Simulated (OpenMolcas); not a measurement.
**Ir⁵⁺ among point charges: CASSCF and CASPT2 levels and susceptibility**

Aim: the splitting of the states of Ir⁵⁺ in the field of 6 point charges, its lowest levels with spin-orbit coupling and its magnetic susceptibility.

Program: OpenMolcas 26.06. Level of theory: state-averaged CASSCF and CASPT2, spin-orbit coupling by RASSI with atomic mean-field integrals. These are calculated values, not measurements, unless marked.

### 1 The system

| Quantity | Value |
| --- | --- |
| Species | Ir⁵⁺ (iridium, Z = 77, 72 electrons) |
| Basis | ANO-RCC-VTZP [8s7p5d3f1g], 84 functions |
| Scalar Hamiltonian | DKH2, point nucleus |
| Inactive shells | 1s 2s 2p 3s 3p 3d 4s 4p 4d 4f 5s 5p |
| Active space | 4 electrons in 5 orbitals (5d) |
| Some configurations of this space | 5d4 |
| Orbitals | optimised for each spin and parity, averaged over all roots |

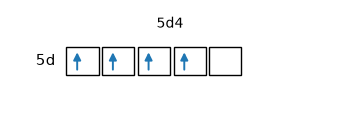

Outer shells as boxes.

The ion sits among 6 point charges of -0.8 e arranged as a tetragonal octahedron (D4h), 2 Å from the ion, with the axial distance 1.760 Å.

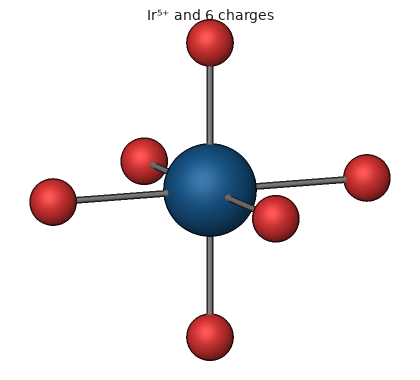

The ion and the point charges (red).

Each step is its own input file, run in one work folder so that later steps find the files of earlier ones. Labels, J, g values, rates, χT and fits are worked out afterwards by a script from the matrices that RASSI stores. The input lists half of the charges; inversion (Group=XYZ) makes the rest.

### 2 GATEWAY and SEWARD: basis and integrals

a.inp

```
&GATEWAY
Coord
1

Ir 0.0 0.0 0.0
Basis=ANO-RCC-VTZP
Group=XYZ
NoMove
AngMom=0.0 0.0 0.0
AMFI
XField
3 Angstrom 0
2.000000 0.000000 0.000000 -0.800000
0.000000 2.000000 0.000000 -0.800000
0.000000 0.000000 1.760000 -0.800000
&SEWARD
```

Run with:

```console
> OMP_NUM_THREADS=1 MOLCAS_MEM=1689 MOLCAS_PROJECT=a pymolcas a.inp > a.log
```

The program printed:

```text
Basis set label: IR.ANO-RCC...8S7P5D3F1G.

      Electronic valence basis set:
      ------------------
      Associated Effective Charge  77.000000 au
      Associated Actual Charge     77.000000 au
      Nuclear Model: Point charge

      Shell  nPrim  nBasis  Cartesian Spherical Contaminant
         s      24       8        X
         p      21       7        X
         d      15       5                 X
         f      11       3                 X
         g       4       1                 X
                  Relativistic Douglas-Kroll-Hess integrals:
                    - DKH order of Hamiltonian: 2
                    - DKH order of Properties : 0
                  Atomic mean-field integrals
```

### 3 CASSCF: quintets of even parity, 5 roots

a.inp

```
&RASSCF
FileOrb=start.orb
Symmetry=1
Spin=5
nActEl=4 0 0
Inactive=15 19
Ras2=5 0
CIRoot=5 5 1
SDav=5
CIMx=300
Iter=120 100
PrWF=0.3
OrbListing=Nothing
MaxOrb=0
>>> COPY $Project.JobIph JOB001
```

start.orb holds the contracted functions of the basis, ordered by shell, or the orbitals of the step before.

The program printed, cut to the lines that bear on the results:

```text
[...]
      Number of active orbitals                  5
[...]
      Spin quantum number                      2.0
[...]
      Active orbitals                            5   0
[...]
      Number of CSFs                             5
      Number of root(s) required                 5
[...]
      Convergence after  8 iterations
[...]
      Natural orbitals and occupation numbers for root  1
      sym 1:   1.000000   1.000000   0.000000   1.000000   1.000000
      Natural orbitals and occupation numbers for root  2
      sym 1:   1.000000   1.000000   1.000000   1.000000   0.000000
      Natural orbitals and occupation numbers for root  3
      sym 1:   1.000000   1.000000   1.000000  -0.000000   1.000000
::    RASSCF root number  1 Total energy: -17811.83334440
::    RASSCF root number  2 Total energy: -17811.81374354
::    RASSCF root number  3 Total energy: -17811.80733788
::    RASSCF root number  4 Total energy: -17811.80733788
::    RASSCF root number  5 Total energy: -17811.79840038
```

### 4 Reference wave functions, triplets of even parity, 45 roots

a.inp

```
&RASSCF
FileOrb=start.orb
Symmetry=1
Spin=3
nActEl=4 0 0
Inactive=15 19
Ras2=5 0
CIRoot=45 45 1
SDav=45
CIMx=300
Iter=120 100
PrWF=0.3
OrbListing=Nothing
MaxOrb=0
>>> COPY $Project.JobIph JOB002
```

Run with:

```console
> OMP_NUM_THREADS=1 MOLCAS_MEM=1689 MOLCAS_PROJECT=a pymolcas a.inp > a.log
```

The program printed, cut to the lines that bear on the results:

```text
[...]
      Number of active orbitals                  5
[...]
      Spin quantum number                      1.0
[...]
      Active orbitals                            5   0
[...]
      Number of CSFs                            45
      Number of root(s) required                45
[...]
      Convergence after  7 iterations
[...]
      Natural orbitals and occupation numbers for root  1
      sym 1:   1.787373   0.999996   0.093257   0.119379   0.999996
      Natural orbitals and occupation numbers for root  2
      sym 1:   1.007324   0.392377   0.043506   0.988493   1.568300
      Natural orbitals and occupation numbers for root  3
      sym 1:   1.568300   1.007324   0.043506   0.392377   0.988493
::    RASSCF root number  1 Total energy: -17811.74839202
::    RASSCF root number  2 Total energy: -17811.74401403
::    RASSCF root number  3 Total energy: -17811.74401403
[...]
::    RASSCF root number 27 Total energy: -17811.69166735
::    RASSCF root number 28 Total energy: -17811.68777792
::    RASSCF root number 29 Total energy: -17811.68777792
::    RASSCF root number 30 Total energy: -17811.68581289
```

### 5 CASSCF: singlets of even parity, 50 roots

a.inp

```
&RASSCF
FileOrb=start.orb
Symmetry=1
Spin=1
nActEl=4 0 0
Inactive=15 19
Ras2=5 0
CIRoot=50 50 1
SDav=50
CIMx=300
Iter=120 100
PrWF=0.3
OrbListing=Nothing
MaxOrb=0
>>> COPY $Project.JobIph JOB003
```

The program printed, cut to the lines that bear on the results:

```text
[...]
      Number of active orbitals                  5
[...]
      Spin quantum number                      0.0
[...]
      Active orbitals                            5   0
[...]
      Number of CSFs                            50
      Number of root(s) required                50
[...]
      Convergence after  7 iterations
[...]
      Natural orbitals and occupation numbers for root  1
      sym 1:   1.531976   0.996949   0.044916   0.429209   0.996949
      Natural orbitals and occupation numbers for root  2
      sym 1:   1.407237   0.999726   0.034599   0.558713   0.999726
      Natural orbitals and occupation numbers for root  3
      sym 1:   1.729436   0.824159   0.062773   0.232598   1.151033
::    RASSCF root number  1 Total energy: -17811.70529528
::    RASSCF root number  2 Total energy: -17811.70447546
::    RASSCF root number  3 Total energy: -17811.69755615
[...]
::    RASSCF root number 27 Total energy: -17811.63277307
::    RASSCF root number 28 Total energy: -17811.63176477
::    RASSCF root number 29 Total energy: -17811.62836795
::    RASSCF root number 30 Total energy: -17811.62836795
```

### 6 RASSI: spin-orbit coupling between the states

a.inp

```
&RASSI
NrOfJobIphs=3 5 45 50
1 2 3 4 5
1 2 3 4 5 6 7 8 9 10 11 12 13 14 15 16 17 18 19 20 21 22 23 24 25 26 27
28 29 30 31 32 33 34 35 36 37 38 39 40 41 42 43 44 45
1 2 3 4 5 6 7 8 9 10 11 12 13 14 15 16 17 18 19 20 21 22 23 24 25 26 27
28 29 30 31 32 33 34 35 36 37 38 39 40 41 42 43 44 45 46 47 48 49 50
IphNames
JOB001
JOB002
JOB003
EJob
SpinOrbit
DIPRint=1.0
SOCoupling=1000.0
Subsets=2
Property=9
'ANGMOM' 1 'ANGMOM' 2 'ANGMOM' 3 'MLTPL  1' 1 'MLTPL  1' 2 'MLTPL  1' 3
'AMFI' 1 'AMFI' 2 'AMFI' 3
SOProperty=3
'ANGMOM' 1 'ANGMOM' 2 'ANGMOM' 3
```

The program printed:

```text
SPIN-FREE ENERGIES:
  (Shifted by EMIN (a.u.) =     -17811.8333443984)

 SF State       Relative EMIN(au)   Rel lowest level(eV)    D:o, cm**(-1)      L_eff

     1             0.0000000000        0.0000000000              0.0000         2.0
     2             0.0196008583        0.5333665264           4301.8912         2.0
     3             0.0260065231        0.7076735444           5707.7721         2.0
     4             0.0260065231        0.7076735444           5707.7721         2.0
     5             0.0349440143        0.9508750696           7669.3247         2.0
     6             0.0849523828        2.3116721011          18644.8929         4.3
     7             0.0893303697        2.4308031940          19605.7500         4.5
     8             0.0893303697        2.4308031940          19605.7500         4.5
     9             0.0939648580        2.5569140434          20622.9026         4.9
    10             0.1015411028        2.7630741684          22285.6961         4.7
    11             0.1024553957        2.7879533445          22486.3602         4.2
    12             0.1051100917        2.8601913038          23068.9986         3.4
    13             0.1051100917        2.8601913038          23068.9986         3.4
    14             0.1074323634        2.9233835363          23578.6784         3.6
    15             0.1088664296        2.9624064651          23893.4195         4.5
    16             0.1088664296        2.9624064651          23893.4195         4.5
    17             0.1149687994        3.1284604075          25232.7349         3.4
    18             0.1167617811        3.1772499244          25626.2489         3.9
    19             0.1170232408        3.1843646057          25683.6326         4.2
    20             0.1191184982        3.2413794627          26143.4885         4.6
    21             0.1191184982        3.2413794627          26143.4885         4.6
    22             0.1237057231        3.3662042114          27150.2680         3.8
    23             0.1237057231        3.3662042114          27150.2680         3.8
    51             0.1280491136        3.4843938879          28103.5320         5.6
    24             0.1281651720        3.4875519976          28129.0039         4.0
    52             0.1288689354        3.5067023759          28283.4621         5.8
    25             0.1299992753        3.5374604908          28531.5430         4.0
    26             0.1308111566        3.5595529085          28709.7304         4.0
    27             0.1316250796        3.5817008808          28888.3658         4.1
    29             0.1319147511        3.5895832451          28951.9414         3.4
    28             0.1319147511        3.5895832451          28951.9414         3.4
    53             0.1357882483        3.6949864715          29802.0757         5.1
    54             0.1357882483        3.6949864715          29802.0757         5.1
    55             0.1364994854        3.7143402195          29958.1742         5.6
    30             0.1372201952        3.7339517314          30116.3517         3.1
    31             0.1372201952        3.7339517314          30116.3517         3.1
    32             0.1416770474        3.8552288597          31094.5178         3.9
    56             0.1427273169        3.8838081481          31325.0253         4.7
    33             0.1455664758        3.9610655976          31948.1486         3.7
    34             0.1455664758        3.9610655976          31948.1486         3.7
Eigenvalues of complex Hamiltonian:
   -----------------------------------
  (Shifted by EMIN (a.u.) =     -17811.8333443984)

 SO State       Relative EMIN(au)   Rel lowest level(eV)    D:o, cm**(-1)     J-value

     1            -0.0574992955        0.0000000000              0.0000         0.5
     2            -0.0373698253        0.5477507882           4417.9080         1.1
     3            -0.0373698253        0.5477507882           4417.9080         1.1
     4            -0.0264239712        0.8456026526           6820.2453         1.0
     5            -0.0195666463        1.0321999687           8325.2542         1.5
     6            -0.0187763573        1.0537048279           8498.7026         1.7
     7            -0.0138000040        1.1891183009           9590.8859         2.1
     8            -0.0069965458        1.3742498278          11084.0724         1.9
     9            -0.0069965458        1.3742498277          11084.0724         1.9
    10             0.0007428580        1.5848497336          12782.6752         2.2
    11             0.0061599463        1.7322562157          13971.5886         2.8
    12             0.0061599463        1.7322562157          13971.5886         2.8
    13             0.0076648239        1.7732060216          14301.8711         2.4
    14             0.0112091733        1.8696526817          15079.7659         2.9
    15             0.0116492794        1.8816285787          15176.3580         1.7
    16             0.0116492794        1.8816285787          15176.3580         1.7
    17             0.0161487475        2.0040653430          16163.8771         3.8
    18             0.0187025054        2.0735566377          16724.3622         3.5
    19             0.0187025054        2.0735566378          16724.3622         3.5
    20             0.0191665800        2.0861847513          16826.2148         3.4
    21             0.0231679704        2.1950681295          17704.4184         3.0
    22             0.0231679704        2.1950681295          17704.4184         3.0
    23             0.0236281884        2.2075912982          17805.4246         1.7
    24             0.0241991538        2.2231280585          17930.7370         1.7
    25             0.0242911579        2.2256316190          17950.9296         3.2
    26             0.0447559165        2.7825060699          22442.4250         1.7
    27             0.0536576262        3.0247339311          24396.1244         3.4
    28             0.0540078574        3.0342642073          24472.9913         2.9
    29             0.0540078574        3.0342642074          24472.9913         2.9
    30             0.0568712112        3.1121800322          25101.4248         3.3
    31             0.0582784143        3.1504719787          25410.2702         2.6
    32             0.0601512756        3.2014351309          25821.3157         1.8
    33             0.0628245918        3.2741797716          26408.0408         3.6
    34             0.0628245918        3.2741797717          26408.0408         3.6
    35             0.0710440227        3.4978418805          28211.9974         2.7
    36             0.0710440227        3.4978418805          28211.9974         2.7
    37             0.0733883498        3.5616342700          28726.5177         3.2
    38             0.0747023412        3.5973897987          29014.9055         2.8
    39             0.0781112691        3.6901514534          29763.0787         2.5
    40             0.0781112691        3.6901514534          29763.0787         2.5
    41             0.0802768982        3.7490812223          30238.3793         2.0
Weights of the five most important spin-orbit-free states for each spin-orbit state.

 SO State  Total energy (au)           Spin-free states, spin, and weights
 -------------------------------------------------------------------------------------------------------
    1        -0.057499       1 2.0  0.2698    4 2.0  0.1111    3 2.0  0.1111    2 2.0  0.1044    5 2.0  0.0670
    2        -0.037370       1 2.0  0.5115    4 2.0  0.1883    3 2.0  0.0915    2 2.0  0.0416   14 1.0  0.0406
    3        -0.037370       1 2.0  0.5115    3 2.0  0.1883    4 2.0  0.0915    2 2.0  0.0416   14 1.0  0.0406
    4        -0.026424       2 2.0  0.4357    5 2.0  0.2460    4 2.0  0.0780    3 2.0  0.0780   12 1.0  0.0436
    5        -0.019567       1 2.0  0.7014    3 2.0  0.0770    4 2.0  0.0770    2 2.0  0.0601   29 1.0  0.0159
    6        -0.018776       1 2.0  0.7629    3 2.0  0.0667    4 2.0  0.0667    5 2.0  0.0203   29 1.0  0.0108
    7        -0.013800       1 2.0  0.3547    2 2.0  0.3545    5 2.0  0.1765   13 1.0  0.0140   12 1.0  0.0140
    8        -0.006997       2 2.0  0.4291    4 2.0  0.1647    5 2.0  0.1348    3 2.0  0.0977    1 2.0  0.0885
    9        -0.006997       2 2.0  0.4291    3 2.0  0.1647    5 2.0  0.1348    4 2.0  0.0977    1 2.0  0.0885
   10         0.000743       2 2.0  0.5817    1 2.0  0.1599    3 2.0  0.0742    4 2.0  0.0742   40 1.0  0.0238
   11         0.006160       3 2.0  0.3447    4 2.0  0.2757    1 2.0  0.1456    2 2.0  0.0821   35 1.0  0.0288
   12         0.006160       4 2.0  0.3447    3 2.0  0.2757    1 2.0  0.1456    2 2.0  0.0821   35 1.0  0.0288
```

Time for these steps: 26 s (1 thread of Arm Neoverse V1, shared host).

Spin-free states, with their symmetry labels:

```
state  degeneracy  E (cm-1)  free-ion L (%)
  5A1           1         0         D (100)
  5B1           1      4302         D (100)
   5E           2      5708         D (100)
  5B2           1      7669         D (100)
  3A2           1     18645          H (59)
   3E           2     19606          H (74)
  3A1           1     20623          H (86)
  3B1           1     22286          H (84)
  3B2           1     22486          H (54)
   3E           2     23069          P (45)
  3A2           1     23579          H (50)
   3E           2     23893          H (69)
  3B1           1     25233          F (82)
  3A1           1     25626          G (91)
  3A2           1     25684          H (56)
   3E           2     26143          H (67)
   3E           2     27150          F (54)
  1B2           1     28104          I (80)
  3B2           1     28129          F (53)
  1B1           1     28283          I (92)
  3A1           1     28532          G (80)
  3B1           1     28710          G (99)
  3A2           1     28888          G (78)
   3E           2     28952          F (44)
```

With spin-orbit coupling:

```tsv
E (cm-1)	Degeneracy	Label	2S+1	g
0.0	1	A1	5	
4418	2	E	5	0.00 0.00 3.54
6820	1	A2	5	
8325	1	B1	5	
8499	1	B2	5	
9591	1	A1	5	
11084	2	E	5	0.00 0.00 1.16
12783	1	B1	5	
13972	2	E	5	0.00 0.00 4.37
14302	1	B2	5	
15080	1	A2	5	
15176	2	E	5	0.00 0.00 7.61
16164	1	A1	5	
16724	2	E	5	0.00 0.00 1.57
16826	1	B1	5	
17704	2	E	5	0.00 0.00 4.89
17805	1	A1	5	
17931	1	A2	5	
17951	1	B2	5	
22442	1	A1	3	
24396	1	B2	3	
24473	2	E	3	0.00 0.00 4.39
25101	1	B1	3	
25410	1	A1	3
```

The table of states holds 24 of 76 computed; the rest, higher up, is left out. Principal g values are given for doublets only; a zero marks a field direction without first-order Zeeman splitting.

Powder χT (cm³ K/mol): 0.00 at 2 K, 0.00 at 5 K, 0.00 at 10 K, 0.00 at 20 K, 0.01 at 50 K, 0.02 at 100 K, 0.03 at 150 K, 0.04 at 200 K, 0.05 at 250 K, 0.06 at 300 K.

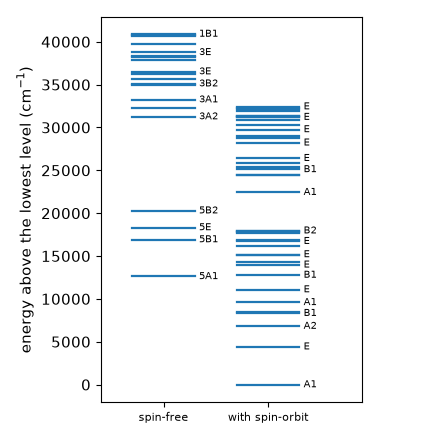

The states in the field without (left) and with (right) spin-orbit coupling.

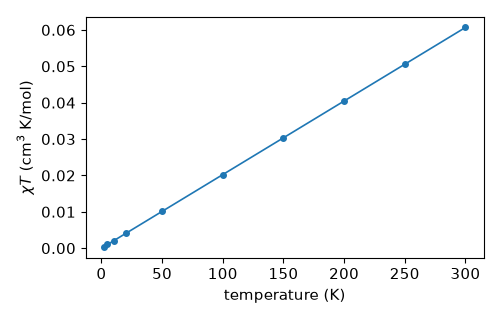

χT against temperature.

(Part 1 of 2 ends here.)
